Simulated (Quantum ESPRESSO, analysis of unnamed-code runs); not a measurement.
# Vibrations at H_O in VInO4 (Cmcm) from displaced atoms (Quantum ESPRESSO)

Aim: the highest vibrational modes at H_O in VInO4 (Cmcm), charge 0, from forces under small displacements. Model: a cell of 48 host atoms with 1 O taken out and 1 H put in.

Method: Quantum ESPRESSO plane-wave DFT, PBEsol, GBRV 1.5 PBEsol potentials; relaxation and finite-displacement force constants of a defect supercell, in Quantum ESPRESSO 7.5.

## Step 1: The starting structure

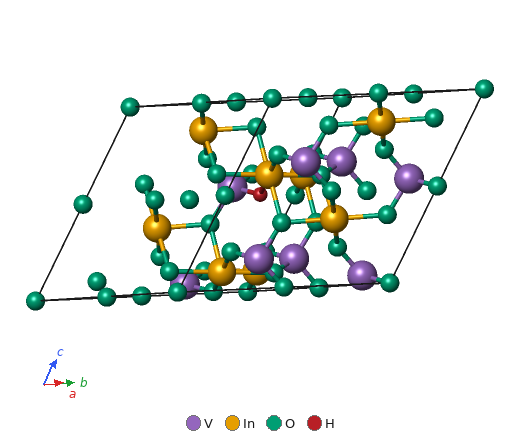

Start, viewed slightly off an axis; vanadium purple, indium orange, oxygen teal, hydrogen red. Bonds to atoms that aren't drawn are left out. Some periodic images of atoms are drawn too.

The cell holds 48 atoms: 8 V, 8 In, 31 O and 1 H. Its edges and angles: a = 10.784 Å, b = 8.760 Å, c = 10.261 Å, α = 68.6°, β = 49.1°, γ = 62.3°. It derives from VInO4. Nearest the centre at fractional (0.354, 0.602, 0.398): H29 at 0.02 Å, V5 at 1.66 Å, In16 at 2.14 Å, O18 at 2.72 Å, O45 at 2.78 Å, O34 at 2.79 Å, O22 at 2.92 Å, O23 at 2.93 Å.

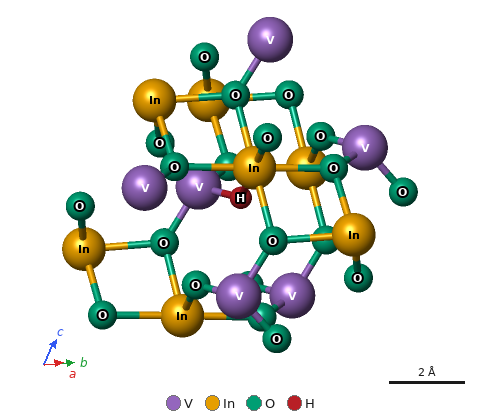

The atoms within 5 Å of the centre.

The host's cell was relaxed beforehand at this level; the supercell's shortest repeat is 8.8 Å, and it is sampled at the zone centre.

## Step 2: Relaxation

Harmonic modes want a structure without forces; the start is slightly displaced and has no symmetry.

pw.in reads:

```
&CONTROL
  calculation = 'relax'
  prefix = 'pwscf'
  outdir = './tmp'
  pseudo_dir = './pseudo'
  tprnfor = .true.
  disk_io = 'low'
  nstep = 90
  forc_conv_thr = 0.00047
  etot_conv_thr = 0.0001
/
&SYSTEM
  ibrav = 0
  A = 10.78382061
  nat = 48
  ntyp = 4
  ecutwfc = 45
  ecutrho = 360
  nbnd = 206
  occupations = 'smearing'
  smearing = 'fd'
  degauss = 0.00073499
  nspin = 2
  starting_magnetization(1) = 0.0385
  starting_magnetization(2) = 0.0385
  starting_magnetization(3) = 0.0833
  starting_magnetization(4) = 0.5
  tot_magnetization = 1
  nosym = .true.
/
&ELECTRONS
  conv_thr = 5d-08
  electron_maxstep = 100
  mixing_beta = 0.3
/
&IONS
  ion_dynamics = 'bfgs'
/
ATOMIC_SPECIES
V     50.9415 v_pbesol_v1.4.uspp.F.UPF
In   114.8180 in_pbesol_v1.4.uspp.F.UPF
O     15.9990 o_pbesol_v1.2.uspp.F.UPF
H      1.0080 h_pbesol_v1.4.uspp.F.UPF
CELL_PARAMETERS alat
   0.0000000000    0.7891408834    0.6142122314
   0.5315863261    0.0000000000    0.6142122314
   0.5315863261    0.7891408834    0.0000000000
ATOMIC_POSITIONS alat
V      0.5321703844    0.2839732776    0.7686240637
V      0.7990919981    0.6789608101    0.7694305196
V      0.2649857549    0.6791939971    0.7684899494
V      0.5308813913    1.0733574025    0.7669516665
V      0.5330389105    0.5054893995    0.4600606337
V      0.7969596225    0.9003255012    0.4601831204
V      0.2647553019    0.8996459777    0.4599324555
V      0.5321905605    1.2938366945    0.4606889197
In     0.2653681955    0.3943761610    0.3084028715
In     0.5309465338    0.7889478349    0.3039329463
In     0.5318326842    0.7893161756    0.9221633278
In     0.7972292130    1.1849304033    0.9207367273
In     0.0001270377    0.0009855447   -0.0010459823
In     0.2650910999    0.3921876734   -0.0001733587
In     0.2648025452    0.3954901394    0.6144520070
In     0.5312817561    0.7903007056    0.6138371059
O      0.2637801631    0.1991705241    0.3374358715
O      0.5333658455    0.5924670166    0.3343374332
O      0.5318561494    0.5922829454    0.9513287166
O      0.7981379186    0.9888621802    0.9484563428
O      0.5300843321    0.1938326279    0.6425213925
O      0.7975127925    0.5913793254    0.6399037813
O      0.2660122841    0.5903215592    0.6422963877
O      0.5301513587    0.9850918812    0.6412174443
O      0.2670755599    0.5896796041    0.2813705880
O      0.5304595420    0.9849183988    0.2801412524
O      0.5312569397    0.9871711008    0.8949318994
O      0.7988864491    1.3810416963    0.8918196644
H      0.5317043570    0.5951842728    0.5857700378
O      0.7995660212    0.9868190541    0.5865292508
O      0.2639096044    0.9892434170    0.5872719477
O      0.5294126058    1.3845720504    0.5863456293
O      0.4016731929    0.0188007781    0.4603044007
O      0.6681078406    0.4135014554    0.4614266996
O      0.1350873367    0.4122239524    0.4602517058
O      0.4026114460    0.8065311485    0.4590778817
O      0.6615722647    0.7701274418    0.7659743050
O      0.9260186461    1.1629577356    0.7683417326
O      0.3961367395    1.1658234289    0.7674324502
O      0.6614993836    1.5584375327    0.7676940066
O      0.1369952369    0.3763105942    0.1527122463
O      0.4025156261    0.7674867893    0.1541424963
O      0.4030551663    0.7703364422    0.7685358053
O      0.6712965620    1.1633473568    0.7666745934
O      0.3949089215    0.4143195325    0.4618894102
O      0.6592692645    0.8083885373    0.4601974508
O      0.6612014111    0.8095953846    1.0761029482
O      0.9253408014    1.2037003009    1.0753553859
K_POINTS gamma
```

Launch:

```sh
$ OMP_NUM_THREADS=1 mpirun -n 4 pw.x -in pw.in > pw.out
```

Log:

```text
[shortened: banners, details of potentials and solvers, and blank lines are left out]
     gamma-point specific algorithms are used
     one sub-group per band group will be used
     scalapack distributed-memory algorithm (size of sub-group:  2*  2 procs)
     bravais-lattice index     =            0
     lattice parameter (alat)  =      20.3785  a.u.
     unit-cell volume          =    4361.0530 (a.u.)^3
     number of atoms/cell      =           48
     number of atomic types    =            4
     number of electrons       =       395.00 (up: 198.00, down: 197.00)
     number of Kohn-Sham states=          206
     kinetic-energy cutoff     =      45.0000  Ry
     charge density cutoff     =     360.0000  Ry
     scf convergence threshold =      5.0E-08
     mixing beta               =       0.3000
     number of iterations used =            8  plain     mixing
     energy convergence thresh.=      1.0E-04
     force convergence thresh. =      4.7E-04
     Exchange-correlation= SLA  PW   PSX  PSC
                           (   1   4  10   8   0   0   0)
     nstep                     =           90
     crystal axes: (cart. coord. in units of alat)
               a(1) = (   0.000000   0.789141   0.614212 )
               a(2) = (   0.531586   0.000000   0.614212 )
               a(3) = (   0.531586   0.789141   0.000000 )
     PseudoPot. # 1 for V  read from file:
     v_pbesol_v1.4.uspp.F.UPF
     Pseudo is Ultrasoft + core correction, Zval = 13.0
[...]
PseudoPot. # 2 for In read from file:
     in_pbesol_v1.4.uspp.F.UPF
     Pseudo is Ultrasoft + core correction, Zval = 13.0
[...]
PseudoPot. # 3 for O  read from file:
     o_pbesol_v1.2.uspp.F.UPF
     Pseudo is Ultrasoft + core correction, Zval =  6.0
[...]
PseudoPot. # 4 for H  read from file:
     h_pbesol_v1.4.uspp.F.UPF
     Pseudo is Ultrasoft, Zval =  1.0
     atomic species   valence    mass     pseudopotential
     V                13.00    50.94150     V ( 1.00)
     In               13.00   114.81800     In( 1.00)
     O                 6.00    15.99900     O ( 1.00)
     H                 1.00     1.00800     H ( 1.00)
     Starting magnetic structure
     atomic species   magnetization
     V               0.038
     In              0.038
     O               0.083
     H               0.500
     No symmetry found
     site n.     atom                  positions (alat units)
         1        V      tau(   1) = (   0.5321704   0.2839733   0.7686241  )
         2        V      tau(   2) = (   0.7990920   0.6789608   0.7694305  )
         3        V      tau(   3) = (   0.2649858   0.6791940   0.7684899  )
         4        V      tau(   4) = (   0.5308814   1.0733574   0.7669517  )
[...]
number of k points=     1  Fermi-Dirac smearing, width (Ry)=  0.0007
                       cart. coord. in units 2pi/alat
        k(    1) = (   0.0000000   0.0000000   0.0000000), wk =   1.0000000
     Dense  grid:   251534 G-vectors     FFT dimensions: ( 125, 100, 120)
     Smooth grid:    88972 G-vectors     FFT dimensions: (  90,  72,  90)
     Check: negative core charge=   -0.000002
     Generating pointlists ...
     new r_m :   0.0623 (alat units)  1.2696 (a.u.) for type    1
     new r_m :   0.0800 (alat units)  1.6303 (a.u.) for type    2
     new r_m :   0.0623 (alat units)  1.2696 (a.u.) for type    3
     new r_m :   0.0637 (alat units)  1.2982 (a.u.) for type    4
     starting charge     382.9908, renormalised to     395.0000
     Self-consistent Calculation
     iteration #  1     ecut=    45.00 Ry     beta= 0.30
     total energy              =   -3220.61538699 Ry
     estimated scf accuracy    <      31.41940197 Ry
     total magnetization       =     1.00 Bohr mag/cell
     absolute magnetization    =     2.42 Bohr mag/cell
     iteration #  2     ecut=    45.00 Ry     beta= 0.30
     total energy              =   -3223.85567302 Ry
     estimated scf accuracy    <      23.06972684 Ry
     total magnetization       =     1.00 Bohr mag/cell
[...]
[... 251 further cycles ...]
     iteration # 10     ecut=    45.00 Ry     beta= 0.30
     total energy              =   -3228.11221545 Ry
     estimated scf accuracy    <          5.5E-10 Ry
     total magnetization       =     1.00 Bohr mag/cell
     absolute magnetization    =     1.21 Bohr mag/cell
     iteration # 11     ecut=    45.00 Ry     beta= 0.30
     Magnetic moment per site  (integrated on atomic sphere of radius R)
     atom   1 (R=0.062)  charge=  8.5090  magn=  0.0073
     atom   2 (R=0.062)  charge=  8.5098  magn=  0.0072
     atom   3 (R=0.062)  charge=  8.5096  magn=  0.0072
     atom   4 (R=0.062)  charge=  8.5083  magn=  0.0030
[...]
End of self-consistent calculation
 ------ SPIN UP ------------
          k = 0.0000 0.0000 0.0000 ( 11114 PWs)   bands (ev):
   -58.0341 -58.0226 -58.0212 -58.0193 -58.0075 -58.0071 -57.9646 -57.6106
   -32.2472 -32.2342 -32.2325 -32.2314 -32.2240 -32.2236 -32.1707 -32.1149
   -32.1022 -32.1019 -32.1006 -32.0870 -32.0866 -32.0462 -32.0158 -32.0105
   -32.0091 -32.0039 -31.9931 -31.9930 -31.9558 -31.9518 -31.5491 -31.5111
[...]
------ SPIN DOWN ----------
          k = 0.0000 0.0000 0.0000 ( 11114 PWs)   bands (ev):
   -58.0293 -58.0110 -58.0097 -58.0076 -58.0022 -58.0019 -57.9441 -56.7271
   -32.2449 -32.2213 -32.2207 -32.2203 -32.2194 -32.2179 -32.1490 -32.1094
   -32.0933 -32.0884 -32.0868 -32.0796 -32.0794 -32.0347 -32.0100 -32.0054
   -32.0039 -31.9893 -31.9888 -31.9887 -31.9299 -31.5567 -30.4504 -30.4156
[...]
the spin up/dw Fermi energies are     8.2078    7.0001 ev
!    total energy              =   -3228.11221545 Ry
     estimated scf accuracy    <          3.8E-11 Ry
     smearing contrib. (-TS)   =      -0.00000000 Ry
     internal energy E=F+TS    =   -3228.11221545 Ry
     The total energy is F=E-TS. E is the sum of the following terms:
     one-electron contribution =   -1592.85333392 Ry
     hartree contribution      =    1009.80188428 Ry
     xc contribution           =    -678.15910983 Ry
     ewald contribution        =   -1966.90165597 Ry
     total magnetization       =     1.00 Bohr mag/cell
     absolute magnetization    =     1.21 Bohr mag/cell
     convergence has been achieved in  11 iterations
     Forces acting on atoms (cartesian axes, Ry/au):
     atom    1 type  1   force =     0.00015350   -0.00002996    0.00005048
     atom    2 type  1   force =    -0.00002709    0.00013568    0.00016975
     atom    3 type  1   force =    -0.00004389   -0.00000370    0.00038149
     atom    4 type  1   force =    -0.00006050   -0.00000921   -0.00004701
[...]
Total force =     0.001956     Total SCF correction =     0.000020
     Energy error            =      7.5E-06 Ry
     Gradient error          =      4.9E-04 Ry/Bohr
     number of scf cycles    =  22
     number of bfgs steps    =  21
     energy             old  =   -3228.1122079800 Ry
     energy             new  =   -3228.1122154500 Ry
     CASE: energy            _new < energy            _old
     new trust radius        =       0.0020591833 bohr
     new conv_thr            =       0.0000000005 Ry
ATOMIC_POSITIONS (alat)
V                0.5315320268        0.2865304636        0.7685157926
V                0.7975622597        0.6784514458        0.7665899238
V                0.2655632311        0.6784795027        0.7665870410
V                0.5315828024        1.0705467200        0.7681186405
[...]
Check: negative core charge=   -0.000002
     Generating pointlists ...
     Self-consistent Calculation
     iteration #  1     ecut=    45.00 Ry     beta= 0.30
     total energy              =   -3228.11221993 Ry
     estimated scf accuracy    <       0.00000501 Ry
     total magnetization       =     1.00 Bohr mag/cell
     absolute magnetization    =     1.21 Bohr mag/cell
     iteration #  2     ecut=    45.00 Ry     beta= 0.30
     total energy              =   -3228.11222037 Ry
     estimated scf accuracy    <       0.00000154 Ry
     total magnetization       =     1.00 Bohr mag/cell
[...]
iteration #  7     ecut=    45.00 Ry     beta= 0.30
     total energy              =   -3228.11222049 Ry
     estimated scf accuracy    <          2.1E-09 Ry
     total magnetization       =     1.00 Bohr mag/cell
     absolute magnetization    =     1.21 Bohr mag/cell
     iteration #  8     ecut=    45.00 Ry     beta= 0.30
     Magnetic moment per site  (integrated on atomic sphere of radius R)
     atom   1 (R=0.062)  charge=  8.5090  magn=  0.0073
     atom   2 (R=0.062)  charge=  8.5098  magn=  0.0072
     atom   3 (R=0.062)  charge=  8.5096  magn=  0.0072
     atom   4 (R=0.062)  charge=  8.5083  magn=  0.0030
[...]
End of self-consistent calculation
 ------ SPIN UP ------------
          k = 0.0000 0.0000 0.0000 ( 11114 PWs)   bands (ev):
   -58.0339 -58.0227 -58.0217 -58.0195 -58.0073 -58.0073 -57.9645 -57.6093
   -32.2469 -32.2343 -32.2331 -32.2316 -32.2238 -32.2237 -32.1709 -32.1147
   -32.1024 -32.1022 -32.1011 -32.0868 -32.0867 -32.0462 -32.0157 -32.0107
   -32.0096 -32.0043 -31.9931 -31.9928 -31.9557 -31.9507 -31.5478 -31.5097
[...]
------ SPIN DOWN ----------
          k = 0.0000 0.0000 0.0000 ( 11114 PWs)   bands (ev):
   -58.0291 -58.0112 -58.0102 -58.0078 -58.0021 -58.0020 -57.9440 -56.7259
   -32.2445 -32.2214 -32.2208 -32.2203 -32.2195 -32.2183 -32.1491 -32.1092
   -32.0937 -32.0885 -32.0874 -32.0795 -32.0794 -32.0346 -32.0098 -32.0055
   -32.0045 -31.9897 -31.9888 -31.9885 -31.9298 -31.5556 -30.4494 -30.4144
[...]
the spin up/dw Fermi energies are     8.2086    7.0005 ev
!    total energy              =   -3228.11222049 Ry
     estimated scf accuracy    <          4.6E-10 Ry
     smearing contrib. (-TS)   =      -0.00000000 Ry
     internal energy E=F+TS    =   -3228.11222049 Ry
     The total energy is F=E-TS. E is the sum of the following terms:
     one-electron contribution =   -1592.84425326 Ry
     hartree contribution      =    1009.79754922 Ry
     xc contribution           =    -678.15906278 Ry
     ewald contribution        =   -1966.90645368 Ry
     total magnetization       =     1.00 Bohr mag/cell
     absolute magnetization    =     1.21 Bohr mag/cell
     convergence has been achieved in   8 iterations
     Forces acting on atoms (cartesian axes, Ry/au):
     atom    1 type  1   force =     0.00007529   -0.00008165   -0.00009053
     atom    2 type  1   force =    -0.00007991    0.00022616    0.00024089
     atom    3 type  1   force =     0.00002160    0.00007633    0.00018496
     atom    4 type  1   force =    -0.00002987   -0.00017917   -0.00008624
[...]
Total force =     0.001663     Total SCF correction =     0.000080
     Energy error            =      5.0E-06 Ry
     Gradient error          =      4.2E-04 Ry/Bohr
     bfgs converged in  23 scf cycles and  22 bfgs steps
     (criteria: energy <  1.0E-04 Ry, force <  4.7E-04 Ry/Bohr)
     End of BFGS Geometry Optimization
     Final energy             =   -3228.1122204928 Ry
Begin final coordinates
ATOMIC_POSITIONS (alat)
V                0.5315320268        0.2865304636        0.7685157926
V                0.7975622597        0.6784514458        0.7665899238
V                0.2655632311        0.6784795027        0.7665870410
V                0.5315828024        1.0705467200        0.7681186405
[...]
End final coordinates
   JOB DONE.
```

Wall time 29 min (4 MPI ranks of Arm Neoverse V2, shared host); peak memory 1.7 GiB; 1.9 h of CPU time.

The steps of the relaxation (22 of 23):

```
step  energy less that of the first step (eV)
   0                                   0.0000
   1                                  -0.1681
   2                                  -0.2425
   3                                  -0.2799
   4                                  -0.2960
   5                                  -0.3095
   6                                  -0.3202
   7                                  -0.3275
   8                                  -0.3310
   9                                  -0.3332
  10                                  -0.3350
  12                                  -0.3371
  13                                  -0.3378
  14                                  -0.3382
  15                                  -0.3386
  16                                  -0.3389
  17                                  -0.3392
  18                                  -0.3394
  19                                  -0.3396
  20                                  -0.3397
  21                                  -0.3398
  22                                  -0.3399
```

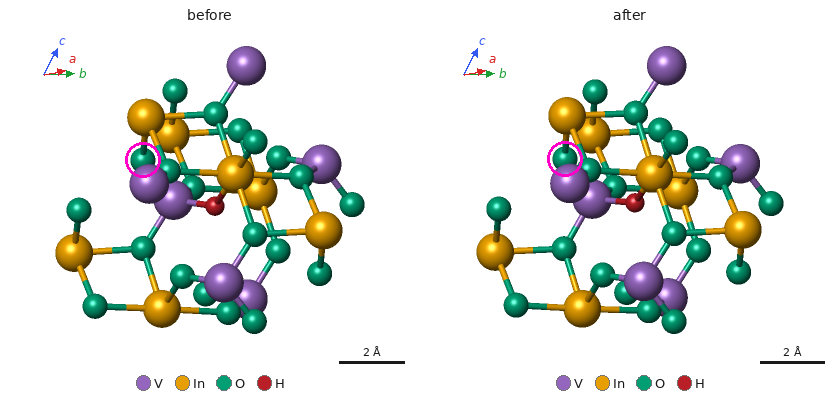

Before and after: the atoms that start within 5 Å of the centre. O18, which moves most, is ringed if it is among them.

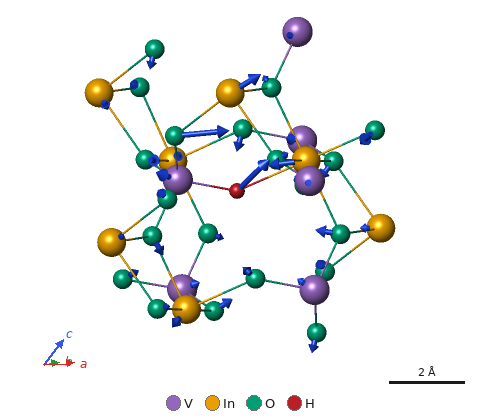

Displacements in the relaxation near the centre, exaggerated; the longest in the cell stands for 0.13 Å.

The atoms that moved most (Å):

```
atom      dx      dy      dz  length
 O18  -0.021   0.114   0.050   0.127
 H29  -0.001   0.120  -0.033   0.125
In16   0.003  -0.061  -0.033   0.070
In10   0.006   0.068   0.003   0.068
 O24   0.016  -0.053   0.024   0.061
  V5  -0.016  -0.008  -0.049   0.052
 O31   0.028  -0.039   0.006   0.049
 O26   0.012   0.041   0.019   0.047
```

From the first step to the last the energy fell by 0.340 eV, and the largest move was 0.13 Å (O18 and 1 other atom alike).

(Part 1 of 2 ends here.)

[Logs are printed without paths, hosts, clocks, repeated set-up lines and the standing remarks that a program may print on its own settings, such as how far it seeks lower states.]

[Hosts, paths, dates, database ids (printed as entryN), source tags and the programs' standing remarks are cut or masked in the printed files.]
